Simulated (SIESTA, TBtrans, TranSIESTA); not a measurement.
## 1,6-hexanedithiolate between adatoms on two Au(111) faces, 3 x 3 cell (relaxed at zero bias, lead layers held): electron transport

The experiment to be met: conductance 2.6e-4 G₀ ± 2.6e-5 at 300 K (scanning-tunnelling-microscope break junction, peak of the conductance histogram; Charge Transport in Single Au|Alkanedithiol|Au Junctions: Coordination Geometries and Conformational Degrees of Freedom (2008), arxiv:0802.2407). A study of how the conductance of 1,6-hexanedithiolate between adatoms on two Au(111) faces, 3 x 3 cell (relaxed at zero bias, lead layers held) changes with the level of theory. The current runs along the third cell vector; the first and last atoms are layers of the leads.

Main program and level: SIESTA 5.4.2, TBtrans 5.4.2 and TranSIESTA 5.4.2; PBE, numerical atomic orbitals (DZP, SZP on the leads), PseudoDojo norm-conserving files converted to PSML; other levels are named step by step, in the first sound run; inputs show where later runs differ.

### 1. Starting point

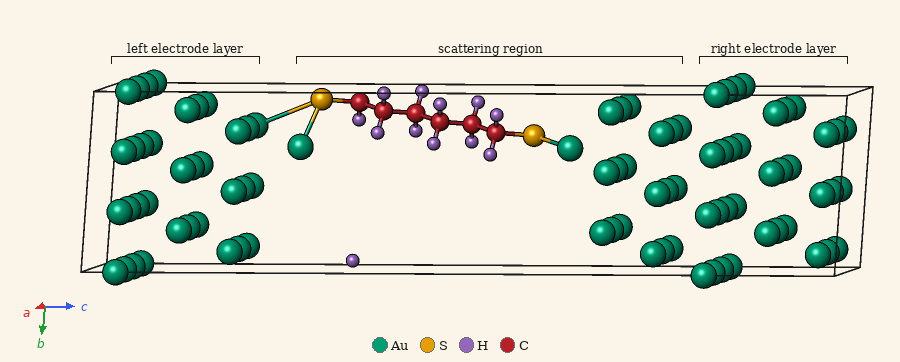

The starting structure, seen from the side, with the c axis across the page (gold teal, sulfur orange, hydrogen purple, carbon red). Bonds to atoms that aren't drawn are left out. Some periodic images of atoms are drawn too.

The cell holds 94 atoms: 74 Au, 2 S, 12 H and 6 C. Its edges and angles: a = 8.846 Å, b = 8.846 Å, c = 32.991 Å, α = 90.0°, β = 90.0°, γ = 60.0°. Regions: left electrode layer, 27 atoms (27 Au); scattering region, 40 atoms (20 Au, 2 S, 12 H and 6 C); right electrode layer, 27 atoms (27 Au). The structure's axis is c.

### 2. Relaxing the channel

The cell was put together by a script, and a conductance hangs on how the channel binds, so the channel relaxes first, in a cell of fixed length. The input lists the atoms that are held; the electrode layers are among them, since they must match the electrode run.

The input, RELAX.fdf:

```
SystemLabel RELAX
NumberOfAtoms 94
NumberOfSpecies 4
%block ChemicalSpeciesLabel
  1 79 Au
  2 16 S
  3 1 H
  4 6 C
%endblock ChemicalSpeciesLabel
LatticeConstant 1.0 Ang
%block LatticeVectors
  8.845906 0.000000 0.000000
  4.422953 7.660779 0.000000
  0.000000 0.000000 32.991097
%endblock LatticeVectors
AtomicCoordinatesFormat Ang
%block AtomicCoordinatesAndAtomicSpecies
  0.000000 0.000000 1.203775 1
  1.474318 2.553593 1.203775 1
  2.948635 5.107186 1.203775 1
  2.948635 0.000000 1.203775 1
  4.422953 2.553593 1.203775 1
  5.897271 5.107186 1.203775 1
  5.897271 0.000000 1.203775 1
  7.371588 2.553593 1.203775 1
  8.845906 5.107186 1.203775 1
  1.474318 0.851198 3.611326 1
  2.948635 3.404791 3.611326 1
  4.422953 5.958384 3.611326 1
  4.422953 0.851198 3.611326 1
  5.897271 3.404791 3.611326 1
  7.371588 5.958384 3.611326 1
  7.371588 0.851198 3.611326 1
  8.845906 3.404791 3.611326 1
  10.320223 5.958384 3.611326 1
  2.948635 1.702395 6.018877 1
  4.422953 4.255988 6.018877 1
  5.897271 6.809581 6.018877 1
  5.897271 1.702395 6.018877 1
  7.371588 4.255988 6.018877 1
  8.845906 6.809581 6.018877 1
  8.845906 1.702395 6.018877 1
  10.320223 4.255988 6.018877 1
  11.794541 6.809581 6.018877 1
  4.422953 2.553593 8.185672 1
  3.594320 0.515036 9.010256 2
  1.911514 1.464941 10.431546 3
[... 58 atom lines left out ...]
  5.897271 1.702395 31.787322 1
  7.371588 4.255988 31.787322 1
  8.845906 6.809581 31.787322 1
  8.845906 1.702395 31.787322 1
  10.320223 4.255988 31.787322 1
  11.794541 6.809581 31.787322 1
%endblock AtomicCoordinatesAndAtomicSpecies
XC.Functional GGA
XC.Authors PBE
PAO.BasisSize DZP
PAO.EnergyShift 0.01 Ry
PAO.SplitNorm 0.15
Mesh.Cutoff 300 Ry
ElectronicTemperature 800 K
Spin non-polarized
MaxSCFIterations 100
SCF.MustConverge false
SCF.DM.Tolerance 0.0002
SCF.H.Tolerance 0.002 eV
SCF.Mixer.Method Pulay
SCF.Mixer.Weight 0.05
SCF.Mixer.History 10
WriteMullikenPop 1
%block PAO.BasisSizes
  Au SZP
%endblock PAO.BasisSizes
%block kgrid.MonkhorstPack
  4 0 0 0.0
  0 4 0 0.0
  0 0 2 0.0
%endblock kgrid.MonkhorstPack
MD.TypeOfRun Broyden
MD.Steps 40
MD.MaxForceTol 0.05 eV/Ang
MD.MaxDispl 0.15 Ang
Geometry.Must.Converge false
WriteForces true
WriteMDXmol true
%block Geometry.Constraints
  atom [1 -- 27]
  atom [50 -- 94]
%endblock Geometry.Constraints
```

Command:

```bash
> OMP_NUM_THREADS=1 mpirun -n 8 siesta RELAX.fdf > relax.out
```

The log of the run:

```text
[set-up: chosen lines alone; mixer, timer, moment and ruler lines and repeats of a warning are left out throughout]
                           *  WELCOME TO SIESTA  *
reinit: Reading from file RELAX.fdf
reinit: System Label: RELAX
Semicore shell(s) with  8 electrons included in the valence for Au
%block PAO.Basis                 # Define Basis set
# WARNING: This information might be incomplete!
Au                    5                    # Species label, number of l-shells
 n=5   0   1                         # n, l, Nzeta
   2.437
   1.000
 n=6   0   1                         # n, l, Nzeta
   6.130
   1.000
 n=5   1   1                         # n, l, Nzeta
   2.867
   1.000
 n=6   1   1                         # n, l, Nzeta
   6.130
   1.000
 n=5   2   1                         # n, l, Nzeta
   4.668
   1.000
S                     2                    # Species label, number of l-shells
 n=3   0   2                         # n, l, Nzeta
   4.449      3.085
   1.000      1.000
 n=3   1   2 P   1                   # n, l, Nzeta, Polarization, NzetaPol
   5.501      3.851
   1.000      1.000
H                     1                    # Species label, number of l-shells
 n=1   0   2 P   1                   # n, l, Nzeta, Polarization, NzetaPol
   5.233      3.529
   1.000      1.000
C                     2                    # Species label, number of l-shells
 n=2   0   2                         # n, l, Nzeta
   4.484      3.048
   1.000      1.000
 n=2   1   2 P   1                   # n, l, Nzeta, Polarization, NzetaPol
   5.436      3.692
   1.000      1.000
%endblock PAO.Basis
siesta: System type = bulk
initatomlists: Number of atoms, orbitals, and projectors:     94  1126  1994
redata: Spin configuration                          = none
redata: Mesh Cutoff                                 =   300.0000 Ry
redata: Max. number of SCF Iter                     =      100
Total number of electrons:  1454.000000
siesta: k-grid: Number of k-points = 23
  [ 1 -- 27 ]
  [ 50 -- 94 ]
                        Begin Broyden opt. move =      0
Attempting to read DM from file... Failed...
InitMesh: MESH = 80 x 80 x 360 = 2304000
InitMesh: Mesh cutoff (required, used) =   300.000   301.395 Ry
[...]
iscf     Eharris(eV)        E_KS(eV)     FreeEng(eV)     dDmax    Ef(eV) dHmax(eV)
   scf:    1  -298632.903204  -299534.901812  -299535.308215  1.688449  0.294924 64.482076
   scf:    2  -296745.005230  -299123.768379  -299124.487591  0.625512 -0.750788 89.446155
   scf:    3  -299370.405877  -299889.656927  -299890.127477  0.627939 -0.564620 36.290508
   scf:    4  -299816.476796  -299910.020524  -299910.485538  0.047546 -0.905152 34.505033
   scf:    5  -300010.278302  -299987.772759  -299988.306908  0.035083 -1.200758 14.270467
   scf:    6  -299933.870301  -300000.623142  -300001.132266  1.400201 -2.237012 26.853560
   scf:    7  -300029.592490  -300016.048122  -300016.584135  0.273485 -2.297450 20.172249
   scf:    8  -300056.779743  -300041.164613  -300041.714111  0.686852 -2.381936  7.976133
   scf:    9  -300050.024274  -300047.878032  -300048.393102  0.398426 -2.790287 10.987094
   scf:   10  -300045.835752  -300053.032176  -300053.500795  0.707304 -2.682376  4.741375
   scf:   11  -300053.653789  -300053.491473  -300053.954011  0.012020 -2.652357  5.294817
   scf:   12  -300054.189312  -300053.869963  -300054.328976  0.007453 -2.626928  4.892594
[... 62 or more further cycles, with the geometry moves between them ...]
   scf:    6  -300055.342765  -300055.342764  -300055.796793  0.000127 -2.641002  0.005579
   scf:    7  -300055.342756  -300055.342761  -300055.796795  0.000036 -2.641028  0.002403
   scf:    8  -300055.342765  -300055.342763  -300055.796796  0.000042 -2.641071  0.002242
   scf:    9  -300055.342770  -300055.342767  -300055.796796  0.000028 -2.641098  0.000746
SCF Convergence by DM+H criterion
max |DM_out - DM_in|         :     0.0000284637
max |H_out - H_in|      (eV) :     0.0007461451
SCF cycle converged after 9 iterations
[...]
siesta: E_KS(eV) =          -300055.3428
[...]
Max    0.050182    constrained
[...]
[... cut ...]
[...]
outcoor: Relaxed atomic coordinates (Ang):
[...]
siesta: Final energy (eV):
siesta:  Band Struct. =  -48449.691042
siesta:       Kinetic =   86296.494010
siesta:       Hartree = 1085198.369798
siesta:         Edftu =       0.000000
siesta:       Eso     =       0.000000
siesta:    Ext. field =       0.000000
siesta:         Exch. =  -49900.300332
siesta:         Corr. =   -3097.224039
siesta:     Bulk bias =       0.000000
siesta:   Exch.-corr. =  -52997.524371
siesta:  Ion-electron =-2266903.055802
siesta:       Ion-ion =  848350.372559
siesta:       Ekinion =       0.000000
siesta: D3 dispersion =       0.000000
siesta:         Total = -300055.343807
siesta:         Fermi =      -2.641346
[...]
WARNING: BASIS_ENTHALPY and BASIS_HARRIS_ENTHALPY files are deprecated. They will be removed in future releases.
[...]
Job completed
Job completed
```

Elapsed: 2.2 h, on 8 MPI ranks of Arm Neoverse V2, shared host; peak memory 2.2 GiB.

Step by step:

| step | energy less that of the first step (eV) |
| --- | --- |
| 1 | 0.0000 |
| 3 | -0.1738 |
| 5 | -0.2534 |
| 8 | -0.2882 |
| 10 | -0.3051 |
| 12 | -0.3154 |
| 14 | -0.3225 |
| 17 | -0.3280 |
| 19 | -0.3298 |
| 21 | -0.3321 |

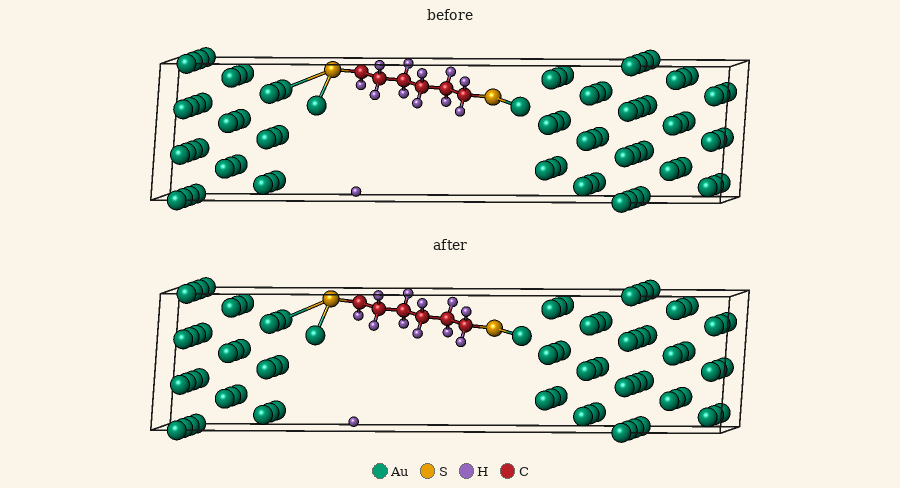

Before and after, at one scale. Bonds to atoms that aren't drawn are left out.

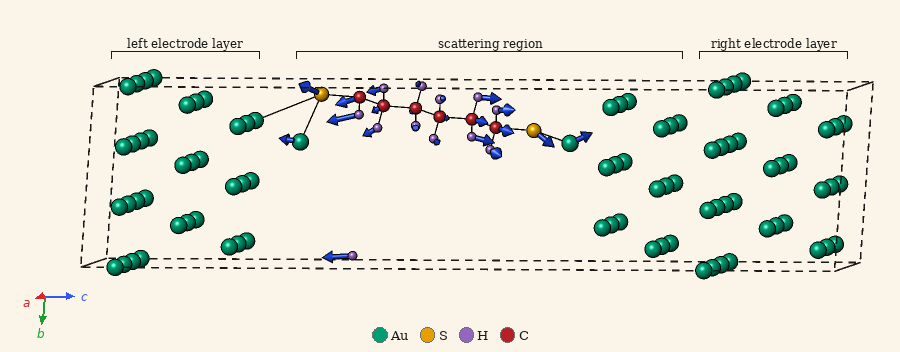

Displacements in the relaxation, exaggerated; the longest in the cell stands for 0.15 Å. Bonds to atoms that aren't drawn are left out. Some periodic images of atoms are drawn too.

The atoms that moved most (Å):

| atom | dx | dy | dz | length |
| --- | --- | --- | --- | --- |
| H30 | 0.017 | 0.034 | -0.146 | 0.151 |
| S29 | 0.105 | -0.049 | -0.084 | 0.143 |
| H32 | 0.015 | 0.008 | -0.136 | 0.137 |
| C31 | 0.038 | 0.031 | -0.098 | 0.109 |
| S48 | 0.014 | 0.066 | 0.085 | 0.108 |
| H44 | 0.009 | 0.008 | 0.105 | 0.106 |
| H42 | 0.006 | 0.026 | 0.102 | 0.106 |
| H47 | 0.053 | -0.003 | 0.090 | 0.104 |

This step gave:

- free energy: -300055.7978 eV
- Fermi energy: -2.641 eV
- orbitals: 1126
- largest force component on a free atom: 0.04533 eV/Å
- geometry steps: 22

The path lists 10 of the run's 22 geometries, picked evenly, with step numbers rebuilt afterwards that can be off by one. From the first geometry to the last the energy changes by -0.333 eV.

### 3. The electrode

This step: PBE, numerical atomic orbitals (DZP, SZP on the leads), PseudoDojo norm-conserving files converted to PSML; periodic bulk run (SIESTA 5.4.2).

System of this step: principal layer of the lead. The cell holds 27 atoms: 27 Au. Its edges and angles: a = 8.846 Å, b = 8.846 Å, c = 7.223 Å, α = 90.0°, β = 90.0°, γ = 60.0°. The structure's axis is c.

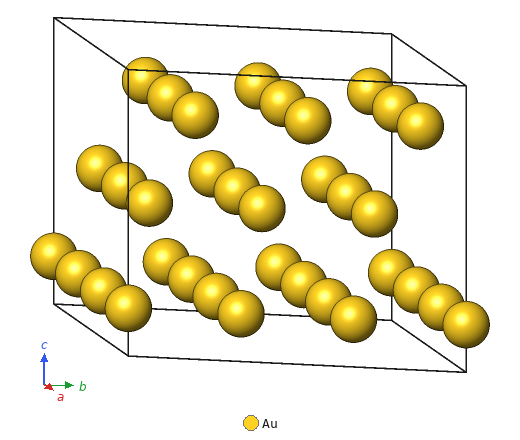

The cell of this step (gold yellow). Some periodic images of atoms are drawn too.

The half-infinite leads enter through self-energies, which come from the Hamiltonian of one bulk principal layer. This run also gives the lead's Fermi level, to which the junction is matched.

The input, ELEC.fdf:

```
SystemLabel ELEC
NumberOfAtoms 27
NumberOfSpecies 4
%block ChemicalSpeciesLabel
  1 79 Au
  2 16 S
  3 1 H
  4 6 C
%endblock ChemicalSpeciesLabel
LatticeConstant 1.0 Ang
%block LatticeVectors
  8.845906 0.000000 0.000000
  4.422953 7.660779 0.000000
  0.000000 0.000000 7.222652
%endblock LatticeVectors
AtomicCoordinatesFormat Ang
%block AtomicCoordinatesAndAtomicSpecies
  0.000000 0.000000 1.203775 1
  1.474318 2.553593 1.203775 1
  2.948635 5.107186 1.203775 1
  2.948635 0.000000 1.203775 1
  4.422953 2.553593 1.203775 1
  5.897271 5.107186 1.203775 1
  5.897271 0.000000 1.203775 1
  7.371588 2.553593 1.203775 1
  8.845906 5.107186 1.203775 1
  1.474318 0.851198 3.611326 1
  2.948635 3.404791 3.611326 1
  4.422953 5.958384 3.611326 1
  4.422953 0.851198 3.611326 1
  5.897271 3.404791 3.611326 1
  7.371588 5.958384 3.611326 1
  7.371588 0.851198 3.611326 1
  8.845906 3.404791 3.611326 1
  10.320223 5.958384 3.611326 1
  2.948635 1.702395 6.018877 1
  4.422953 4.255988 6.018877 1
  5.897271 6.809581 6.018877 1
  5.897271 1.702395 6.018877 1
  7.371588 4.255988 6.018877 1
  8.845906 6.809581 6.018877 1
  8.845906 1.702395 6.018877 1
  10.320223 4.255988 6.018877 1
  11.794541 6.809581 6.018877 1
%endblock AtomicCoordinatesAndAtomicSpecies
XC.Functional GGA
XC.Authors PBE
PAO.BasisSize DZP
PAO.EnergyShift 0.01 Ry
PAO.SplitNorm 0.15
Mesh.Cutoff 300 Ry
ElectronicTemperature 300 K
Spin non-polarized
MaxSCFIterations 200
SCF.MustConverge true
SCF.DM.Tolerance 0.0001
SCF.H.Tolerance 0.001 eV
SCF.Mixer.Method Pulay
SCF.Mixer.Weight 0.05
SCF.Mixer.History 10
WriteMullikenPop 1
%block PAO.BasisSizes
  Au SZP
%endblock PAO.BasisSizes
%block kgrid.MonkhorstPack
  4 0 0 0.0
  0 4 0 0.0
  0 0 14 0.0
%endblock kgrid.MonkhorstPack
Diag.ParallelOverK true
TS.HS.Save true
TS.DE.Save true
```

Command:

```bash
> OMP_NUM_THREADS=1 mpirun -n 8 siesta ELEC.fdf > periodic.lead.out
```

The log of the run:

```text
[set-up: chosen lines alone; mixer, timer, moment and ruler lines and repeats of a warning are left out throughout]
                           *  WELCOME TO SIESTA  *
reinit: Reading from file ELEC.fdf
reinit: System Label: ELEC
Semicore shell(s) with  8 electrons included in the valence for Au
%block PAO.Basis                 # Define Basis set
# WARNING: This information might be incomplete!
Au                    5                    # Species label, number of l-shells
 n=5   0   1                         # n, l, Nzeta
   2.437
   1.000
 n=6   0   1                         # n, l, Nzeta
   6.130
   1.000
 n=5   1   1                         # n, l, Nzeta
   2.867
   1.000
 n=6   1   1                         # n, l, Nzeta
   6.130
   1.000
 n=5   2   1                         # n, l, Nzeta
   4.668
   1.000
S                     2                    # Species label, number of l-shells
 n=3   0   2                         # n, l, Nzeta
   4.449      3.085
   1.000      1.000
 n=3   1   2 P   1                   # n, l, Nzeta, Polarization, NzetaPol
   5.501      3.851
   1.000      1.000
H                     1                    # Species label, number of l-shells
 n=1   0   2 P   1                   # n, l, Nzeta, Polarization, NzetaPol
   5.233      3.529
   1.000      1.000
C                     2                    # Species label, number of l-shells
 n=2   0   2                         # n, l, Nzeta
   4.484      3.048
   1.000      1.000
 n=2   1   2 P   1                   # n, l, Nzeta, Polarization, NzetaPol
   5.436      3.692
   1.000      1.000
%endblock PAO.Basis
siesta: System type = bulk
initatomlists: Number of atoms, orbitals, and projectors:     27   351   675
redata: Spin configuration                          = none
redata: Mesh Cutoff                                 =   300.0000 Ry
redata: Max. number of SCF Iter                     =      200
Total number of electrons:   513.000000
siesta: k-grid: Number of k-points = 124
Attempting to read DM from file... Failed...
InitMesh: MESH = 80 x 80 x 80 = 512000
InitMesh: Mesh cutoff (required, used) =   300.000   301.395 Ry
[...]
iscf     Eharris(eV)        E_KS(eV)     FreeEng(eV)     dDmax    Ef(eV) dHmax(eV)
   scf:    1  -108772.915080  -108799.090424  -108799.135051  0.650392  0.747844  9.307955
   scf:    2  -108811.321723  -108805.261930  -108805.305933  0.013012  0.534540  8.534990
   scf:    3  -108856.224776  -108837.145332  -108837.162608  0.133346 -1.462137  0.081514
   scf:    4  -108837.079736  -108837.116611  -108837.133730  0.003379 -1.516342  0.166145
   scf:    5  -108837.171410  -108837.149587  -108837.167488  0.004017 -1.531061  0.020021
   scf:    6  -108837.139323  -108837.145418  -108837.163491  0.001643 -1.520263  0.072631
   scf:    7  -108837.152718  -108837.149563  -108837.167436  0.001183 -1.525768  0.013930
   scf:    8  -108837.149671  -108837.149618  -108837.167474  0.000076 -1.523349  0.016463
   scf:    9  -108837.149823  -108837.149726  -108837.167563  0.000122 -1.525041  0.008259
   scf:   10  -108837.149803  -108837.149768  -108837.167591  0.000100 -1.526235  0.001809
mix: Pulay -- inversion failed, > SVD [rank/size] 3 / 9
   scf:   11  -108837.149772  -108837.149770  -108837.167593  0.000029 -1.526548  0.000104
SCF Convergence by DM+H criterion
max |DM_out - DM_in|         :     0.0000289728
max |H_out - H_in|      (eV) :     0.0001043291
SCF cycle converged after 11 iterations
[...]
siesta: E_KS(eV) =          -108837.1498
[...]
Max    0.006503    constrained
[...]
siesta: Final energy (eV):
siesta:  Band Struct. =  -16987.882760
siesta:       Kinetic =   31080.324131
siesta:       Hartree =   19875.090838
siesta:         Edftu =       0.000000
siesta:       Eso     =       0.000000
siesta:    Ext. field =       0.000000
siesta:         Exch. =  -17991.183985
siesta:         Corr. =   -1112.932795
siesta:     Bulk bias =       0.000000
siesta:   Exch.-corr. =  -19104.116780
siesta:  Ion-electron =  -74118.890488
siesta:       Ion-ion =  -66569.557471
siesta:       Ekinion =       0.000000
siesta: D3 dispersion =       0.000000
siesta:         Total = -108837.149770
siesta:         Fermi =      -1.526548
[...]
WARNING: BASIS_ENTHALPY and BASIS_HARRIS_ENTHALPY files are deprecated. They will be removed in future releases.
[...]
Mulliken Atomic Populations:
Atom #   charge [q] valence [e]  Species
     1    -0.000031   19.000031  Au
     2     0.000016   18.999984  Au
     3     0.000016   18.999984  Au
     4     0.000016   18.999984  Au
     5    -0.000019   19.000019  Au
     6     0.000016   18.999984  Au
     7     0.000016   18.999984  Au
     8     0.000016   18.999984  Au
     9    -0.000039   19.000039  Au
    10    -0.000008   19.000008  Au
    11     0.000003   18.999997  Au
    12    -0.000008   19.000008  Au
    13     0.000004   18.999996  Au
    14     0.000003   18.999997  Au
    15     0.000002   18.999998  Au
    16    -0.000008   19.000008  Au
    17     0.000002   18.999998  Au
    18     0.000002   18.999998  Au
    19    -0.000005   19.000005  Au
    20    -0.000005   19.000005  Au
    21     0.000001   18.999999  Au
    22    -0.000005   19.000005  Au
    23     0.000005   18.999995  Au
    24     0.000005   18.999995  Au
    25     0.000001   18.999999  Au
    26     0.000005   18.999995  Au
    27     0.000001   18.999999  Au
--------------------
 Total    -0.000000
[...]
Job completed
Job completed
```

Run time: 47 s. Hardware: 8 MPI ranks; peak memory 1.7 GiB.

This step gave:

* free energy: -108837.1676 eV
* Fermi energy: -1.527 eV
* orbitals: 351
* largest coupling past the next principal layer: 0 eV

SIESTA lists orbital radii in bohr. The longest on the lead's atoms, 6.13 bohr, is 3.24 Å, so two such orbitals overlap up to 6.49 Å; the nearest atoms of layers two apart are 9.78 Å apart. The projectors of the pseudopotentials let the Hamiltonian reach a little farther than the overlap.

A principal layer may touch only the next one. The stored Hamiltonian has no element past the next layer.

(Part 1 of 4 ends here.)

[Logs are printed without paths, hosts, clocks, repeated set-up lines and the standing remarks that a program may print on its own settings, such as how far it seeks lower states.]

[Hosts, paths, dates, database ids (printed as entryN), source tags and the programs' standing remarks are cut or masked in the printed files.]

[The hand estimate by Mott's formula is printed only where it lies within 25 % of the full integral.]
